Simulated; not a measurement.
## Bilayer T-MgI2: surface electronic structure

Aim: the bands that angle-resolved photoemission would see on bilayer T-MgI2, and the vacuum level. Spin–orbit coupling is left out of the bands unless a step names it.

Main program and level: unnamed code; DFT, PBEsol, plane-wave PAW, default files, scalar-relativistic.

**1. The starting structure**

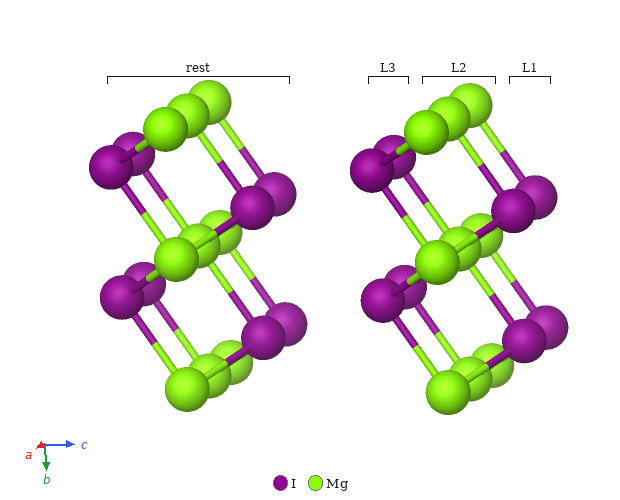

Start, viewed from the side, with the c axis across the page; iodine purple, magnesium green. 2×2×1 cells are drawn. Some periodic images of atoms are drawn too.

The cell holds 6 atoms: 4 I and 2 Mg. Cell: a = 4.140 Å, b = 4.140 Å, c = 25.320 Å, α = 90.0°, β = 90.0°, γ = 120.0°. It derives from MgI2. How the cell was made: sheets cut from a layered crystal; 2 sheets; fields of 0 to 0.4 V/Å follow. Regions: L1, 1 atom (1 I); L2, 1 atom (1 Mg); L3, 1 atom (1 I); rest, 3 atoms (2 I and 1 Mg). Vacuum lies along c.

**2. Relaxation**

Levels and vacuum steps follow bond lengths, so the atoms are relaxed first. A dispersion term is on, which sets the spacing of the sheets.

Input file input.yaml:

```yaml
crystal:
  lattice:
    - [4.14, 0.0, 0.0]
    - [-2.07, 3.585345172, 0.0]
    - [0.0, 0.0, 25.32]
  atoms:
    - { symbol: I, position: [0.333333333, 0.666666667, 0.703791469] }
    - { symbol: Mg, position: [0.0, 0.0, 0.635860979] }
    - { symbol: I, position: [0.666666667, 0.333333333, 0.56793049] }
    - { symbol: I, position: [0.333333333, 0.666666667, 0.43206951] }
    - { symbol: Mg, position: [0.0, 0.0, 0.364139021] }
    - { symbol: I, position: [0.666666667, 0.333333333, 0.296208531] }
kpoints:
  mp_grid: { grid: [6, 6, 1] }
scf:
  occupations: { method: fermi_dirac, width: 0.02 }
  n_extra_bands: 8
hamiltonian:
  xc: pbesol
  pseudopotentials: { kind: paw }
  dispersion: d3bj
output:
  forces: true
  write_potential: true
  volumetric_format: []
relax:
  f_tol: 0.03
  max_steps: 45
```

The run is started by

```sh
dft run input.yaml --threads 4 --pin off --max-ram 11264MiB --backend cpu --events-out ev --progress --plain --runs-dir out
```

Numbers of over 12 decimals in the logs are rounded to 6 here.

Log:

```text
scf.n_extra_bands = 8 over 44 filled bands (N_el = 88.0): the run solves 52 bands
Engine: dft, aarch64-unknown-linux-gnu
Pseudopotentials: kind: paw
Pseudopotential: I, paw, valence charge 17, recommended cutoff 420 eV (normal), I.paw
Pseudopotential: Mg, paw, valence charge 10, recommended cutoff 420 eV (normal), Mg.paw
Functional definition: PBEsol
  exchange = pbesol_x
  correlation = pbesol_c
Crystal: 6 atoms, lattice volume = 375.833 Å³
Basis set: ecut = 420 eV, 7225 PW (Γ), exchange–correlation on 60×60×360 points (8 copies of the dense FFT grid, shifted against one another)
Bands: 52, of which v1, the nominal top of the filled ones, is band 44 counted from 1 (43 counted from 0)
Symmetry: 12 space group operations
Space group: P-3m1 (ITA 164), of the structure as read, at distance tolerance 7.2e-5 Å
k-points: 7 of 36
Non-local potential: I, projectors of the file, l = 0: 2, l = 1: 2, l = 2: 2, l = 3: 2
Non-local potential: Mg, projectors of the file, l = 0: 3, l = 1: 2, l = 2: 1
PAW form: soft (Blöchl's): semilocal exchange-correlation on the pseudo side does not see the compensation charge
PAW frozen core: I, regenerated for the run's functional, and the local potential with it (the file was generated under x = pbe(κ = 0.804, μ = 0.219515), c = pbe(β = 0.066725))
PAW frozen core: Mg, regenerated for the run's functional, and the local potential with it (the file was generated under x = pbe(κ = 0.804, μ = 0.219515), c = pbe(β = 0.066725))
PAW one-centre angular grid: I, 590 points (default); XC on 64 Gauss nodes
PAW one-centre angular grid: Mg, 110 points (default); XC on 64 Gauss nodes
Initial density: superposition of atomic densities (neutral atoms: chi_scale 0, normalization atom), corrected by the library's trained network
Initial wavefunctions: pseudopotential atomic-orbital guess
Functional: x = pbesol(κ = 0.804, μ = 0.123457), c = pbesol(β = 0.046)
SCF iter   1: F=—  HF=-33561.015809 eV  |F-HF|=—  |Δ(HF+E_count)|=         —  Δρ=1.57e-3  dr2=1.09e-2  ethr=1.77e-3  ⟨swp⟩=17.6  Hψ=2027  notcnv=0  defer=1
preconditioner: auto → Resta (q_TF=auto, 2.142 Å⁻¹)  ε∞=2.3  [insulator: Δε(μ)=3.440 eV  Ē_g=9.675 eV  σ=0.020 eV  W_gap=1.00  n_scr=70 (ndim 8)  ℏωp=10.8 eV  f_vac=0.470  D(μ)=0.00/eV (n_scr^D=0)  ε∞_Penn≈2.3  vacuum switching on, ρ_ref=6.8e-3 e/Å³]
SCF iter   2: F=—  HF=-33561.016764 eV  |F-HF|=—  |Δ(HF+E_count)|=   9.55e-4  Δρ=8.61e-4  dr2=5.98e-3  ethr=1.24e-5  ⟨swp⟩=4.6  Hψ=920  notcnv=0  defer=18
SCF iter   3: F=—  HF=-33561.016164 eV  |F-HF|=—  |Δ(HF+E_count)|=   6.00e-4  Δρ=3.81e-4  dr2=6.64e-4  ethr=6.79e-6  ⟨swp⟩=3.4  Hψ=559  notcnv=0  defer=18
SCF iter   4: F=—  HF=-33561.016321 eV  |F-HF|=—  |Δ(HF+E_count)|=   1.57e-4  Δρ=1.27e-4  dr2=7.81e-5  ethr=7.55e-7  ⟨swp⟩=3.0  Hψ=652  notcnv=0  defer=18
iter 5 did not close the SCF: its close was put off for the readings that it lacked (scf_convergence_deferred on its scf_iter line)
SCF iter   5: F=-33561.016365 eV  HF=-33561.016367 eV  |F-HF|=2.11e-6  |Δ(HF+E_count)|=   4.61e-5  Δρ=3.13e-5  dr2=8.90e-6  ethr=8.87e-8  ⟨swp⟩=2.0  Hψ=431  notcnv=0  defer=18
SCF iter   6: F=-33561.016369 eV  HF=-33561.016369 eV  |F-HF|=3.55e-7  |Δ(HF+E_count)|=   2.14e-6  Δρ=8.96e-6  dr2=9.97e-7  ethr=1.01e-8  ⟨swp⟩=9.4  Hψ=2718  notcnv=0
SCF 1 converged in 6 iterations: F = -33561.016369 eV  dr2 = 9.97e-7
  greatest PAW one-centre occupation: 1.000 electrons in one spin orbital (limit 2), on the Mg atom at site 4 (counted from 0), in its partial waves of l = 0
relax step   1: F+E_penalty+E_count = -33561.01636890 eV  Δ(F+E_penalty+E_count) = +0.000e0 eV  max|allowed force component| = 3.268e-1 eV/Å  Δτ_max = 0.0000 Å  (6 SCF iters, dr2 threshold 2.25e-5 eV, accepted)
Initial density: handed on by an earlier stage of this run
Initial wavefunctions: those handed on with the density
iter 1 solved again at ethr=4.83e-5 eV; its pass at ethr=3.10e-3 eV (dr2=4.25e-2 eV) is discarded
SCF iter   1: F=—  HF=-33561.069810 eV  |F-HF|=—  |Δ(HF+E_count)|=         —  Δρ=3.55e-3  dr2=5.17e-2  ethr=4.83e-5  ⟨swp⟩=2.7  Hψ=1522  notcnv=0  defer=17
preconditioner: auto → Resta (q_TF=auto, 2.142 Å⁻¹)  ε∞=2.2  [insulator: Δε(μ)=3.608 eV  Ē_g=9.861 eV  σ=0.020 eV  W_gap=1.00  n_scr=70 (ndim 8)  ℏωp=10.8 eV  f_vac=0.485  D(μ)=0.00/eV (n_scr^D=0)  ε∞_Penn≈2.2  vacuum switching on, ρ_ref=7.1e-3 e/Å³]
SCF iter   2: F=—  HF=-33561.061603 eV  |F-HF|=—  |Δ(HF+E_count)|=   8.21e-3  Δρ=1.65e-3  dr2=7.63e-3  ethr=4.83e-5  ⟨swp⟩=3.9  Hψ=512  notcnv=0  defer=17
SCF iter   3: F=—  HF=-33561.061219 eV  |F-HF|=—  |Δ(HF+E_count)|=   3.84e-4  Δρ=6.51e-4  dr2=1.72e-3  ethr=8.68e-6  ⟨swp⟩=3.0  Hψ=458  notcnv=0  defer=17
SCF iter   4: F=—  HF=-33561.061226 eV  |F-HF|=—  |Δ(HF+E_count)|=   6.99e-6  Δρ=1.14e-4  dr2=1.85e-4  ethr=1.96e-6  ⟨swp⟩=2.0  Hψ=487  notcnv=0  defer=17
SCF iter   5: F=—  HF=-33561.061204 eV  |F-HF|=—  |Δ(HF+E_count)|=   2.20e-5  Δρ=5.75e-5  dr2=1.07e-5  ethr=2.10e-7  ⟨swp⟩=2.4  Hψ=516  notcnv=0  defer=17
SCF iter   6: F=-33561.061208 eV  HF=-33561.061208 eV  |F-HF|=4.44e-7  |Δ(HF+E_count)|=   4.41e-6  Δρ=1.02e-5  dr2=4.44e-7  ethr=7.58e-9  ⟨swp⟩=11.6  Hψ=2838  notcnv=0
SCF 2 converged in 6 iterations: F = -33561.061208 eV  dr2 = 4.44e-7
  Residual-converged pass: ⟨swp⟩=1.0  Hψ=392  notcnv=0  max |occ|·‖R‖ = 7.1e-9 eV (tolerance 1.0e-8 eV)  dr2=4.44e-7  dr2_onsite=2.54e-8  max |Δocc| = 0.0e0
relax step   2: F+E_penalty+E_count = -33561.06120842 eV  Δ(F+E_penalty+E_count) = -4.484e-2 eV  max|allowed force component| = 1.737e-1 eV/Å  Δτ_max = 0.1930 Å  (6 SCF iters, dr2 threshold 6.67e-6 eV, accepted)
SCF iter   1: F=—  HF=-33561.058731 eV  |F-HF|=—  |Δ(HF+E_count)|=         —  Δρ=4.24e-3  dr2=4.51e-2  ethr=1.07e-3  ⟨swp⟩=7.7  Hψ=1125  notcnv=0  defer=6
preconditioner: auto → Resta (q_TF=auto, 2.142 Å⁻¹)  ε∞=2.2  [insulator: Δε(μ)=3.593 eV  Ē_g=9.845 eV  σ=0.020 eV  W_gap=1.00  n_scr=70 (ndim 8)  ℏωp=10.8 eV  f_vac=0.493  D(μ)=0.00/eV (n_scr^D=0)  ε∞_Penn≈2.2  vacuum switching on, ρ_ref=7.0e-3 e/Å³]
SCF iter   2: F=—  HF=-33561.061206 eV  |F-HF|=—  |Δ(HF+E_count)|=   2.47e-3  Δρ=2.25e-3  dr2=1.22e-2  ethr=5.12e-5  ⟨swp⟩=3.1  Hψ=520  notcnv=0  defer=18
SCF iter   3: F=—  HF=-33561.063465 eV  |F-HF|=—  |Δ(HF+E_count)|=   2.26e-3  Δρ=6.73e-4  dr2=3.94e-3  ethr=1.39e-5  ⟨swp⟩=4.3  Hψ=726  notcnv=0  defer=18
SCF iter   4: F=—  HF=-33561.062973 eV  |F-HF|=—  |Δ(HF+E_count)|=   4.91e-4  Δρ=1.46e-4  dr2=1.43e-4  ethr=4.48e-6  ⟨swp⟩=2.7  Hψ=470  notcnv=0  defer=18
SCF iter   5: F=—  HF=-33561.062995 eV  |F-HF|=—  |Δ(HF+E_count)|=   2.14e-5  Δρ=7.00e-5  dr2=2.88e-5  ethr=1.62e-7  ⟨swp⟩=2.0  Hψ=443  notcnv=0  defer=18
SCF iter   6: F=-33561.062993 eV  HF=-33561.062993 eV  |F-HF|=2.83e-7  |Δ(HF+E_count)|=   1.41e-6  Δρ=2.56e-5  dr2=1.46e-6  ethr=2.14e-9  ⟨swp⟩=9.9  Hψ=2777  notcnv=0
SCF 3 converged in 6 iterations: F = -33561.062993 eV  dr2 = 1.46e-6
relax step   3: F+E_penalty+E_count = -33561.06299310 eV  Δ(F+E_penalty+E_count) = -1.785e-3 eV  max|allowed force component| = 1.507e-1 eV/Å  Δτ_max = 0.1942 Å  (6 SCF iters, dr2 threshold 1.89e-6 eV, accepted)
[...]
relax step   4: F+E_penalty+E_count = -33561.07366568 eV  Δ(F+E_penalty+E_count) = -1.067e-2 eV  max|allowed force component| = 1.498e-2 eV/Å  Δτ_max = 0.0715 Å  (4 SCF iters, dr2 threshold 6.42e-6 eV, accepted)
iter 1 solved again at ethr=5.18e-9 eV; its pass at ethr=3.10e-3 eV (dr2=4.56e-6 eV) is discarded
SCF iter   1: F=—  HF=-33561.073687 eV  |F-HF|=—  |Δ(HF+E_count)|=         —  Δρ=5.21e-5  dr2=4.56e-6  ethr=5.18e-9  ⟨swp⟩=1.0  Hψ=900  notcnv=0  defer=20
preconditioner: auto → Resta (q_TF=auto, 2.142 Å⁻¹)  ε∞=2.2  [insulator: Δε(μ)=3.612 eV  Ē_g=9.849 eV  σ=0.020 eV  W_gap=1.00  n_scr=70 (ndim 8)  ℏωp=10.8 eV  f_vac=0.489  D(μ)=0.00/eV (n_scr^D=0)  ε∞_Penn≈2.2  vacuum switching on, ρ_ref=7.0e-3 e/Å³]
SCF iter   2: F=—  HF=-33561.073666 eV  |F-HF|=—  |Δ(HF+E_count)|=   2.05e-5  Δρ=2.77e-5  dr2=1.10e-6  ethr=5.18e-9  ⟨swp⟩=2.0  Hψ=418  notcnv=0  defer=20
SCF iter   3: F=—  HF=-33561.073667 eV  |F-HF|=—  |Δ(HF+E_count)|=   5.71e-7  Δρ=7.17e-6  dr2=3.42e-7  ethr=1.25e-9  ⟨swp⟩=2.0  Hψ=428  notcnv=0  defer=20
SCF iter   4: F=-33561.073667 eV  HF=-33561.073667 eV  |F-HF|=8.73e-9  |Δ(HF+E_count)|=   3.04e-8  Δρ=1.42e-6  dr2=8.36e-9  ethr=1.14e-10  ⟨swp⟩=8.0  Hψ=2330  notcnv=0
SCF 5 converged in 4 iterations: F = -33561.073667 eV  dr2 = 8.36e-9
relax step   5: F+E_penalty+E_count = -33561.07366698 eV  Δ(F+E_penalty+E_count) = -1.298e-6 eV  max|allowed force component| = 1.543e-2 eV/Å  Δτ_max = 0.0000 Å  (4 SCF iters, accepted)
NSCF: frozen V_eff on 7 k-points
the band table was solved once a step of the walk had ended and its energy, with any forces and stress, was formed, with the checks that follow a solve (2060 applications of the Hamiltonian). They found nothing against the state; the energy, forces and stress were not computed again (output.eigenvalues in the input reference)
SCF converged after 4 iterations
Free energy (F): -33561.073667 eV
Harris-Foulkes:  -33561.073667 eV  (|F-HF|=8.73e-9)
Internal energy: -33561.073667 eV  (E = F + TS)
E sigma→0 (E₀):  -33561.073667 eV
Fermi energy:    1.480837 eV
--- Per-component energies (eV) ---
  E_band       = -2697.466490
  E_kinetic    = 910.275510
  E_local      = -63137.713418  (includes V_loc(G=0)·N_el)
  E_nonlocal   = -162.019073
  E_hartree    = 31003.482948
  E_xc         = -566.369621
  E_vxc        = -588.601666  (∫ρ·V_xc dr)
  E_paw        = -19511.274219  (= ΣΔE_a)
  E_vpaw       = -1726.375247  (= ΣTr[D̂ρ^β])
  E_aug_tail   = 0.000020  (compensation charges beyond the density's cutoff)
  E_ewald      = 17902.256548
  E_disp       = -1.478654  (pairwise vdW)
  E_core_change = 1.766293  (= ΣΔE_core)
  E_smearing   = -0.000000  (= −TS)
  E_closure    = -0.000000  (closes the sum)
  Σ components = -33561.073667   (vs F -33561.073667, Δ=0.00e0)
--- Forces (eV/Å), atoms counted from 1 ---
  atom   1  I      0.00000000     0.00000000     0.01543319
  atom   2  Mg    -0.00000000     0.00000000    -0.00067219
  atom   3  I      0.00000000    -0.00000000     0.01207381
  atom   4  I     -0.00000000     0.00000000    -0.01207381
  atom   5  Mg    -0.00000000     0.00000000     0.00067219
  atom   6  I      0.00000000    -0.00000000    -0.01543319
  max |Σ_I F_I| component: 2.24e-18 eV/Å
--- Band table (eV; the first three rows and the last of 7) ---
  k-point 0: bands = [... 40 lower, -0.4055, -0.4055, -0.3240, -0.3240, 3.6076, 4.1518, 4.4160, 4.5015, ... 4 higher]
  k-point 1: bands = [... 40 lower, -0.9194, -0.5182, -0.3803, -0.3733, 4.3425, 4.5007, 5.0873, 5.2609, ... 4 higher]
  k-point 2: bands = [... 40 lower, -0.9697, -0.7926, -0.6956, -0.5984, 3.6079, 3.8477, 4.8785, 5.2485, ... 4 higher]
  k-point 6: bands = [... 40 lower, -1.3819, -1.3819, -0.8420, -0.8420, 3.8073, 4.4855, 5.8102, 5.8102, ... 4 higher]
--- Relaxed structure (5 steps of the walk, 5 accepted, 0 SCFs on fresh bases) ---
  F+E_penalty+E_count = -33561.07366698 eV   max|allowed force component| = 1.543e-2 eV/Å
  atoms:
    - { symbol: I, position: [0.333333, 0.666667, 0.692854] }
    - { symbol: Mg, position: [-3.6743122773575694e-18, 0, 0.627744] }
    - { symbol: I, position: [0.666667, 0.333333, 0.562832] }
    - { symbol: I, position: [0.333333, 0.666667, 0.437168] }
    - { symbol: Mg, position: [3.67431227735757e-18, 0, 0.372256] }
    - { symbol: I, position: [0.666667, 0.333333, 0.307146] }
```

Wall time 8.9 s (4 threads of Arm Neoverse V1, shared host); peak memory 0.82 GiB; 33 s of CPU time.

Relaxation path:

```csv
step,energy less that of the first step (eV),largest force component (eV/Å)
1,0.0000,0.3268
2,-0.0448,0.1737
3,-0.0466,0.1507
4,-0.0573,0.0150
5,-0.0573,0.0154
```

The run keeps the 12 symmetry operations that it works with, so distortions that break them were not tested.

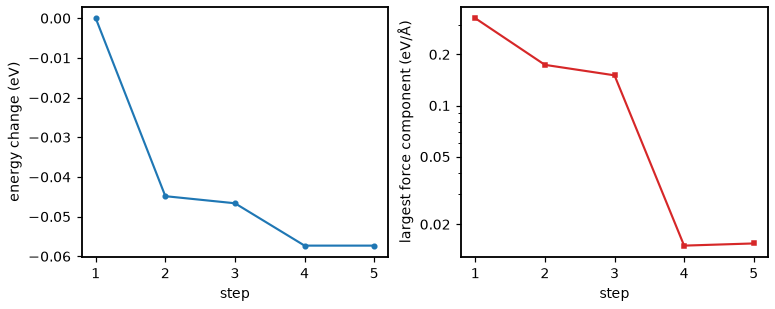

Energy and largest force along the relaxation.

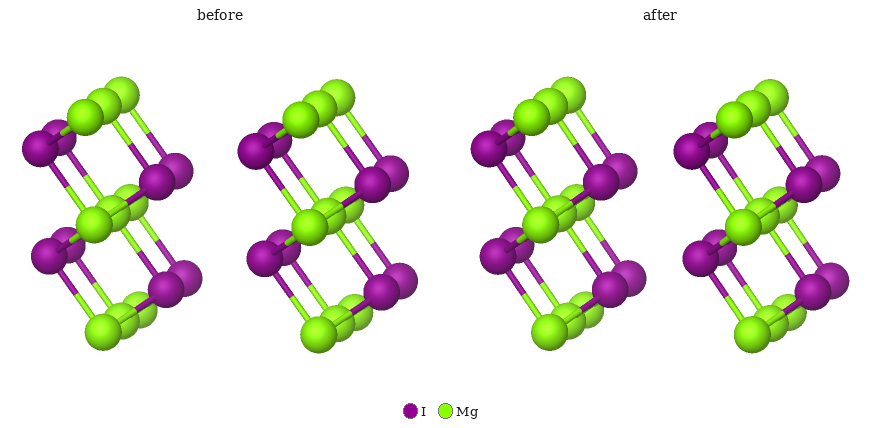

The structure before and after the relaxation, drawn at the same scale.

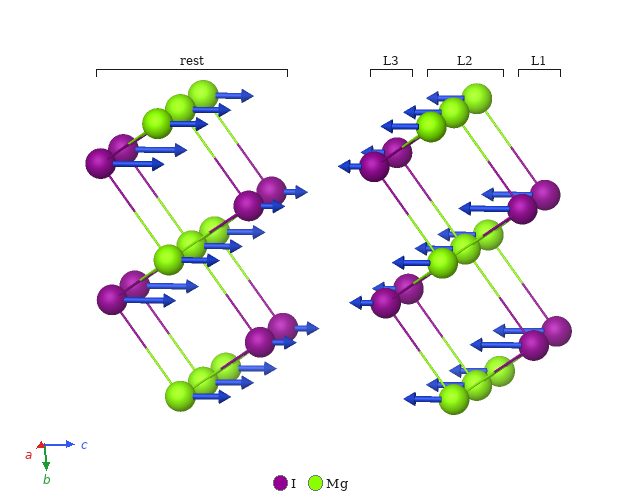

Displacements in the relaxation, exaggerated; the longest in the cell stands for 0.28 Å. 2×2×1 cells are drawn. Some periodic images of atoms are drawn too.

The atoms that moved most (Å):

```csv
atom,dx,dy,dz,length
I6,0.000,0.000,0.277,0.277
I1,0.000,0.000,-0.277,0.277
Mg2,0.000,0.000,-0.206,0.206
Mg5,0.000,0.000,0.206,0.206
I4,0.000,0.000,0.129,0.129
I3,0.000,0.000,-0.129,0.129
```

Final coordinates:

```xyz
6
Lattice="4.1400 0.0000 0.0000 -2.0700 3.5853 0.0000 0.0000 0.0000 25.3200" Properties=species:S:1:pos:R:3
I     0.0000    2.3902   17.5431
Mg    0.0000    0.0000   15.8945
I     2.0700    1.1951   14.2509
I     0.0000    2.3902   11.0691
Mg    0.0000    0.0000    9.4255
I     2.0700    1.1951    7.7769
```

Numbers from this step:

| Item | Value |
| --- | --- |
| free energy | -33561.0737 eV |
| Fermi energy | 1.481 eV |
| symmetry operations | 12 |
| gap on the k-mesh | 3.612 eV |
| ionisation potential, upper face | 6.406 eV |
| upper vacuum level less the lowest empty level (Kohn–Sham affinity) | 2.793 eV |
| ionisation potential, lower face | 6.406 eV |

The relaxation ends 9.5 meV an atom lower, with a largest force component of 0.015 eV/Å.

[end of part 1 of 4]

[Logs are printed without paths, hosts, clocks, repeated set-up lines and the standing remarks that a program may print on its own settings, such as how far it seeks lower states.]

[Hosts, paths, dates, database ids (printed as entryN), source tags and the programs' standing remarks are cut or masked in the printed files.]

[Maps of the electrostatic potential energy from the program leave out the sawtooth potential of an applied field or a dipole correction, so their vacuum need not be flat; work functions include it.]
